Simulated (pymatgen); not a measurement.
# Reading strain from powder lines: SrAl₂H₂

SrAl₂H₂, trigonal, space group P3̄m1 (No. 164); a = 4.525 Å and c = 4.721 Å. Kinematic patterns for Mo Kα radiation (0.7107 Å), computed for this cell and for copies with all axes scaled by −2.0 % and +1.0 %.

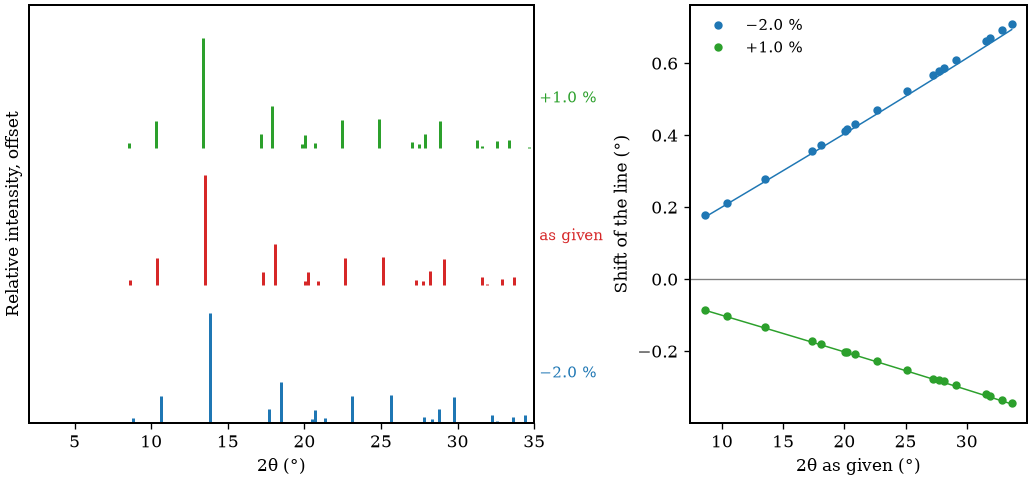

When every axis shrinks by 2.0 %, (001) at 8.63° moves by 0.18° and (203) at 33.67° by 0.71°. Differentiating Bragg's law gives Δ(2θ) = −2 tan θ · Δd/d (the curves on the right), so the same strain shifts lines at high angles most. That's why lattice constants are best taken from them.

Wall times of the underlying runs (pymatgen, X-ray powder pattern, SrAl2H2): 3 runs, 1.1 s each, on 1 thread of Intel Xeon 6975P-C (Granite Rapids), shared host.
